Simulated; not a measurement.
# Nb_Al (+2) in a 72-atom cell of AlN (P6_3mc), part 2 of 2

Aim: the structure, spin and electronic states of Nb_Al in AlN (P6_3mc) with charge +2. The model is a cell of 72 host atoms with 1 Al taken out and 1 Nb put in.

Plane-wave PAW DFT, r2SCAN; relaxation and single points of a defect supercell at fixed charge in a uniform background.

So far: The structure; Relaxing the atoms, r2SCAN.

### 2. Relaxing the atoms, r2SCAN (continued)

Level of this step: plane-wave PAW DFT, r2SCAN; relaxation of all atoms of a defect supercell at fixed charge in a uniform background; PAW set soft_1.

Step by step:

```
step  energy less that of the first step (eV)  largest force component (eV/Å)
   1                                   0.0000                          3.1209
   2                                  -2.3049                          1.5038
   3                                  -2.9971                          0.2894
   4                                  -3.0155                          0.0465
   5                                  -3.0146                          0.0928
   6                                  -3.0160                          0.0083
```

Relaxation step 5 was tried and not accepted.

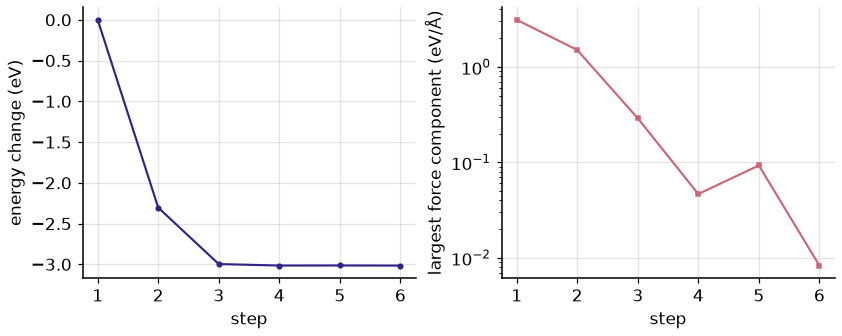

Energy and largest force along the relaxation.

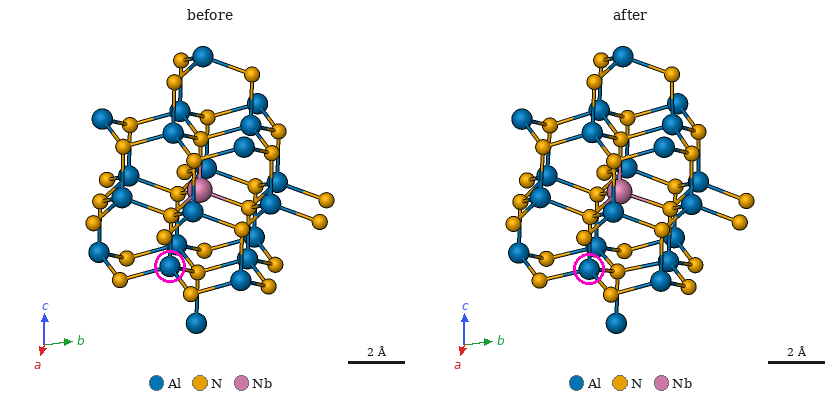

Before and after: the atoms that start within 5 Å of the centre. Al33, which moves most, is ringed if it is among them.

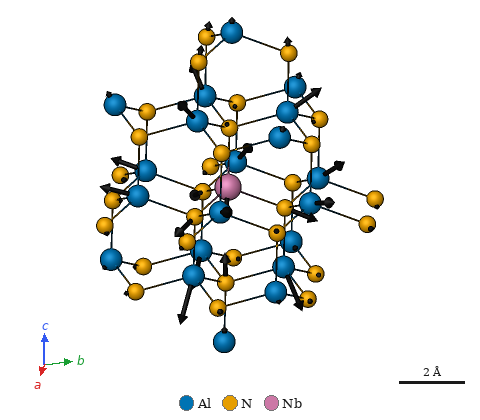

Displacements in the relaxation from the typed sites near the centre, exaggerated, the mean shift taken out; the longest in the cell stands for 0.09 Å.

The atoms that moved most (Å, from the sites as typed, ahead of the random displacement, the mean shift of all atoms taken out):

```
atom      dx      dy      dz  length
Al33   0.033  -0.019  -0.082   0.090
 Al9  -0.031  -0.016  -0.080   0.087
Al41  -0.001   0.035  -0.080   0.087
Al37   0.051  -0.030   0.047   0.075
Al45   0.001   0.058   0.046   0.074
Al13  -0.049  -0.029   0.046   0.073
Al58   0.062   0.020   0.017   0.068
Al26   0.014  -0.064   0.017   0.068
```

The largest force component ends at 0.0083 eV/Å, within the tolerance of 0.02 eV/Å. The energy fell by 3.02 eV, counted from the randomly displaced start.

Neighbours of Nb34 at the end:

```
atom  distance (Å)
 N35         1.935
 N11         1.938
 N43         1.938
 N40         1.952
 N36         2.977
Al33         3.115
 Al9         3.116
Al41         3.116
Al26         3.165
Al58         3.165
 Al2         3.167
Al66         3.167
Al10         3.170
Al42         3.171
```

### 3. Single point on the relaxed structure

The relaxed structure is kept and the sampling changed to a 2×2×2 shifted mesh. This run also reports how far each state near the gap is spread.

The sampling is now a 2×2×2 shifted mesh.

Input file qp2.point/input.yaml:

```yaml
crystal:
  checkpoint: "../qp2.relax.run"
  host: checkpoint
total_charge: 2
basis:
  ecutwfc: 500
  xc_grid: 2
hamiltonian:
  xc: r2scan
  pseudopotentials: { kind: paw, paw: { folder: soft_1 } }
kpoints:
  mp_grid: { grid: [2, 2, 2], shift: [0.5, 0.5, 0.5] }
scf:
  occupations: { method: fermi_dirac, width: 0.01 }
  max_iter: 60
output:
  forces: true
  eigenvalues: true
  charged_corrections:
    epsilon: [4.49, 4.49, 4.72]
    static_epsilon: [8.15, 8.15, 9.65]
    defect_position: [0.444444, 0.555556, 0.499602]
  eigenstates: { localisation: true }
  populations: true
  band_densities: [{ bands: [v1, v1] }, { bands: [c1, c1] }]
  write_density: true
  write_potential: true
  volumetric_format: npy
  elf: true
checkpoint:
  read: "../qp2.relax.run"
  write: "../qp2.point.run"
  compress: false
  write_wavefunctions: false
  write_every: 100000
```

Command:

```bash
$ dft run input.yaml --threads 4 --pin off --max-ram 15073MiB --backend cpu --events-out ev --progress --plain --runs-dir out
```

Numbers of over 12 decimals in the logs are rounded to 6 here.

Log:

```text
[...]
crystal.checkpoint: the structure is that of <dir>, a `relax` run, at its step 6: its result, under r2scan at a charge of 2 e; 72 atoms read, 0 with a starting moment; crystal.structure_sha256 for this input is
[...]
Crystal: 72 atoms, lattice volume = 748.907 Å³
Basis set: ecut = 500 eV, 18913 PW (Γ), exchange–correlation on 144×144×150 points (8 copies of the dense FFT grid, shifted against one another)
Bands: 220, of which v1, the nominal top of the filled ones, is band 148 counted from 1 (147 counted from 0)
Symmetry: 1 space group operations
[...]
k-points: 4 of 8 (time reversal used)
[...]
Stability of the state it starts from, as read at its close in the unpolarized treatment: not read negative (Ritz values of 1 − χ₀K, real part plus size of imaginary part, from 1.0 to 1.4, by its mixing steps under no symmetry)
[...]
SCF iter   7: F=-37465.361284 eV  HF=-37465.361284 eV  |F-HF|=8.56e-9  |Δ(HF+E_count)|=   2.97e-8  Δρ=2.04e-6  dr2=2.56e-8  dr2_τ=5.26e-9  ethr=3.38e-11  ⟨swp⟩=14.0  Hψ=5949  notcnv=0
SCF 1 converged in 7 iterations: F = -37465.361284 eV  dr2 = 2.56e-8
[...]
SCF converged after 7 iterations
Free energy (F): -37465.361284 eV
[...]
Internal energy: -37465.361284 eV  (E = F + TS)
E sigma→0 (E₀):  -37465.361284 eV
Fermi energy:    8.761637 eV
[...]
--- Forces (eV/Å), atoms counted from 1 ---
  atom   1  Al     0.02488354    -0.01629874    -0.02165054
  atom   2  Al     0.02497153     0.02743825     0.00531820
  [... 6 atoms left out ...]
  atom   9  Al     0.02894074    -0.02656174    -0.03383965
  [... 1 atom left out ...]
  atom  11  N      0.04925326    -0.09284826     0.03610161
  [... 1 atom left out ...]
  atom  13  Al     0.02526054    -0.01848243    -0.01880801
  [... 20 atoms left out ...]
  atom  34  Nb    -0.07378221     0.04611935    -0.04968802
  atom  35  N      0.02666453    -0.00900171     0.01703335
  atom  36  N     -0.04533503     0.02709159     0.02899656
  atom  37  Al     0.02686794    -0.01642308    -0.02703011
  [... 2 atoms left out ...]
  atom  40  N     -0.04105737     0.01254418    -0.01007679
  [... 2 atoms left out ...]
  atom  43  N      0.10818262    -0.00038013     0.02666452
  [... 1 atom left out ...]
  atom  45  Al     0.02888082    -0.00986242    -0.01773288
  [... 27 atoms left out ...]
  max |Σ_I F_I| component: 2.15e-2 eV/Å
[...]
F Makov-Payne    = n/a  (the rows are of the electrons' constant alone; dft place-levels tells what screens the charge)
[...]
--- Band table (eV) ---
[...]
[... further k-points left out ...]
--- Löwdin populations: 72 sites ---
  site symbol       q [e]
     0     Al      1.8436
     1     Al      1.8567
  [... 6 atoms left out ...]
     8     Al      1.8533
  [... 1 atom left out ...]
    10      N      5.8533
  [... 1 atom left out ...]
    12     Al      1.8593
  [... 20 atoms left out ...]
    33     Nb     11.6228
    34      N      5.8519
    35      N      6.0536
    36     Al      1.8595
  [... 2 atoms left out ...]
    39      N      5.8548
  [... 2 atoms left out ...]
    42      N      5.8532
  [... 1 atom left out ...]
    44     Al      1.8592
  [... 27 atoms left out ...]
  spilling = 0.008001 (of n_electrons = 296.000000)
--- Band densities, each state counted as filled ---
  window                                       electrons  max residual (eV)  cut levels
  bands: [v1, v1]                               2.000000             3.0e-9           0
  bands: [c1, c1]                               2.000000             2.8e-4           0
```

Wall time 32 s (4 threads of Intel Xeon 6975P-C (Granite Rapids), shared host); peak memory 4.1 GiB.

Under r2SCAN at a 2×2×2 shifted mesh the largest force component on this structure is 0.11 eV/Å, so it isn't at rest in these settings.

From eigenstates.tsv, first k-point; energies on the run's zero. The participation number counts the atoms that a state is spread over, of 72; bands count from 0.

```
spin  band  energy (eV)  occupation  participation  largest share on  share
both   142        6.653        2.00           33.6               N55   0.07
both   143        6.669        2.00           33.3               N39   0.06
both   144        6.774        2.00           42.6               N36   0.04
both   145        6.861        2.00           34.2                N7   0.06
both   146        6.912        2.00           36.8               N56   0.05
both   147        6.999        2.00           38.5               N24   0.05
both   148       10.520        0.00            2.8              Nb34   0.58
both   149       10.575        0.00            2.8              Nb34   0.58
both   150       11.493        0.00            5.8              Nb34   0.38
both   151       11.653        0.00            5.2              Nb34   0.41
both   152       12.140        0.00            6.0              Nb34   0.38
```

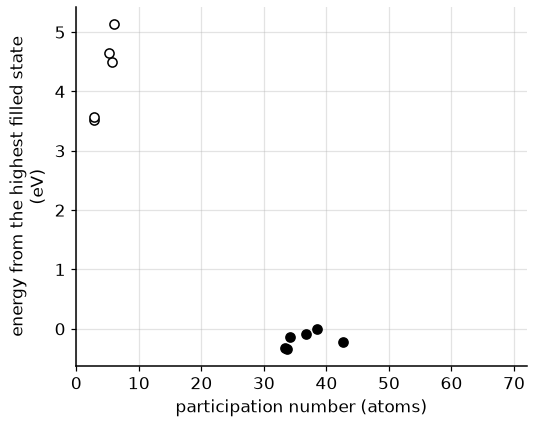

States next to the filling edge at the first k-point: energy against spread. Filled marks are occupied, open marks empty.

Under r2SCAN at the first k-point of a 2×2×2 shifted mesh, the highest filled state is spread over 38 of 72 atoms, and the lowest empty one, 3.52 eV above it, is spread over 3 of 72 atoms.

Löwdin populations of the atoms near the centre, and their excess over far atoms of the same element, which can also hold differences between inequivalent host sites (the log counts sites from 0):

```
atom  distance from the centre (Å)  electrons  excess
Nb34                          0.04     11.623       -
 N40                          1.91      5.855  -0.203
 N11                          1.95      5.853  -0.204
 N43                          1.95      5.853  -0.204
 N35                          1.95      5.852  -0.206
 N36                          3.02      6.054  -0.004
Al13                          3.14      1.859   0.013
Al45                          3.14      1.859   0.013
```

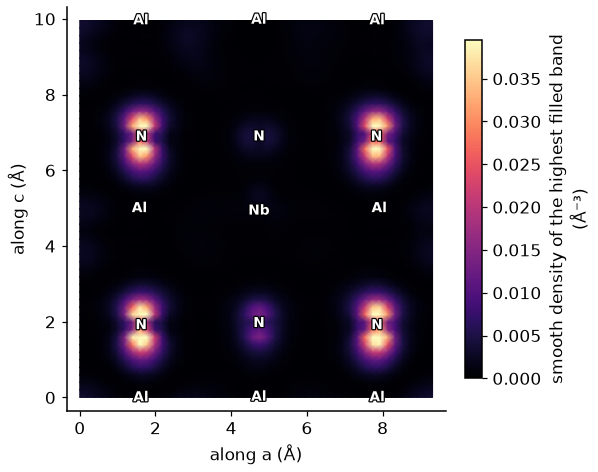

Smooth density of the highest filled band in the ac plane at fractional y = 0.556, through the centre, with atoms of Al and N and Nb within 0.45 Å of it.

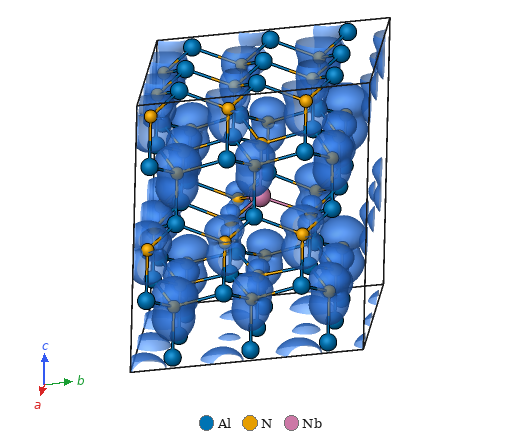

Surface of smooth density of the highest filled band = 0.0053 Å⁻³, which holds about 70 % of the integral of its size.

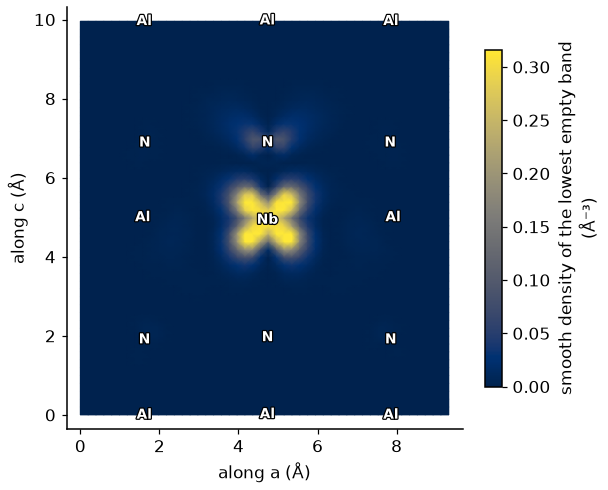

Smooth density of the lowest empty band in the ac plane at fractional y = 0.556, through the centre, with atoms of Al and N and Nb within 0.45 Å of it.

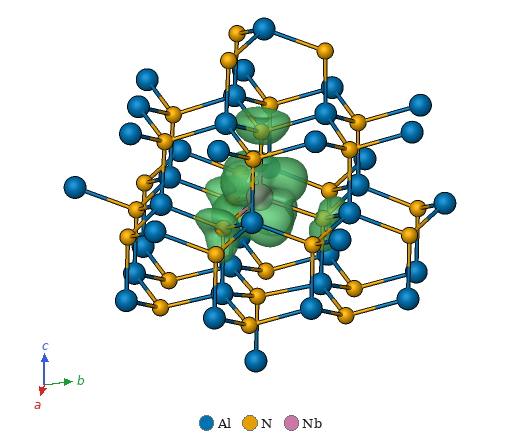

Surface of smooth density of the lowest empty band = 0.025 Å⁻³, which holds about 70 % of the integral of its size. Atoms within 5.5 Å of the centre are drawn.

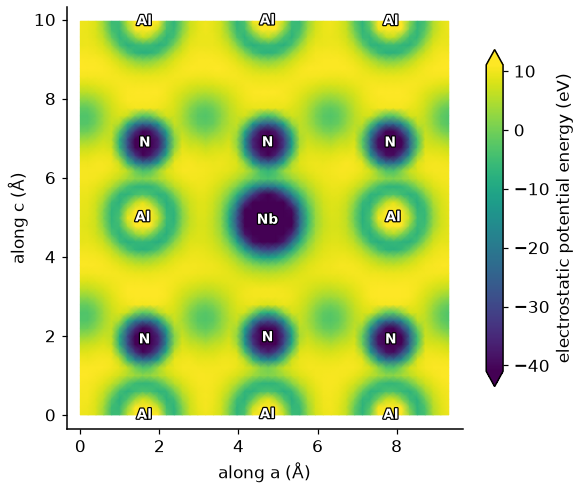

Electrostatic potential energy in the ac plane at fractional y = 0.556, through the centre, with atoms of Al and N and Nb within 0.45 Å of it. With pseudopotentials it is smooth inside the atoms' cores, unlike the true potential.

From the caveats of place-levels on the r2SCAN run of this state at a 2×2×2 shifted mesh, each cut to its opening words:

- charge +2: it parts from the run that its charge is read beside by 2 carriers, of which the mean alone is read, by its potential at epsilon [4.49, 4.49, 4.72], taken for [...]
- charge +2: its displacements don't fall off away from the defect: farther atoms stand 0.012 Å off the host's places

### 4. Outcome

```yaml
charge: +2
total_moment: none, the run has no spin polarisation
energy_gained_in_the_first_finished_relaxation_of_this_state_as_set_up: 3.02 eV, from the randomly displaced start
largest_displacement_from_the_ideal_sites: 0.09 Å
neighbours_of_nb34: N 1.94, N 1.94, N 1.94, N 1.95, N 2.98, Al 3.11, Al 3.12, Al 3.12, Al 3.17, Al 3.17, Al 3.17, Al 3.17, Al 3.17, Al 3.17 Å
correction_by_place_levels_image_charge_and_alignment_r2scan: 1.62 eV
move_of_nb34_off_its_site: 0.05 Å
highest_filled_state_at_the_first_k_point: spread over 38 of 72 atoms
lowest_empty_state_at_the_first_k_point: 3.52 eV above it, spread over 3 of 72 atoms
```

In words: At charge +2 the cell relaxes by 3.02 eV from its start (a figure that depends in part on that start) in its first finished relaxation; after the last one (r2SCAN) atoms stand up to 0.09 Å from the ideal sites; at the first k-point the highest filled state is spread over 38 of 72 atoms and the lowest empty one lies 3.52 eV above it. place-levels (r2SCAN) holds charge +2 at 0 μB, and puts (+2/+1) at 2.29 eV above the valence top, with a gap of 4.88 eV. The energy fell by 3.016 eV from the randomly displaced start; against the sites as typed, Al33 ends farthest off, by 0.09 Å, once the mean shift is taken out. Against a neutral run at the same places, place-levels reads the difference in charge as narrow (1.11 Å where it is widest against the cell, wide from 1.40 Å); the carrier so read can be that of either run. Keep in mind: r2SCAN makes the gap too small and tends to spread out bound carriers; force components of up to 0.11 eV/Å remain in a run at the final settings.

[Logs are printed without paths, hosts, clocks, repeated set-up lines and the standing remarks that a program may print on its own settings, such as how far it seeks lower states.]

[Hosts, paths, dates, database ids (printed as entryN), source tags and the programs' standing remarks are cut or masked in the printed files.]

[A defect's name tells the site on which it was built; relaxed atoms can leave that site.]

[For some hosts the program warned that the k-mesh of the response run may be too coarse for force constants and the static dielectric constant; such warnings are not shown here.]
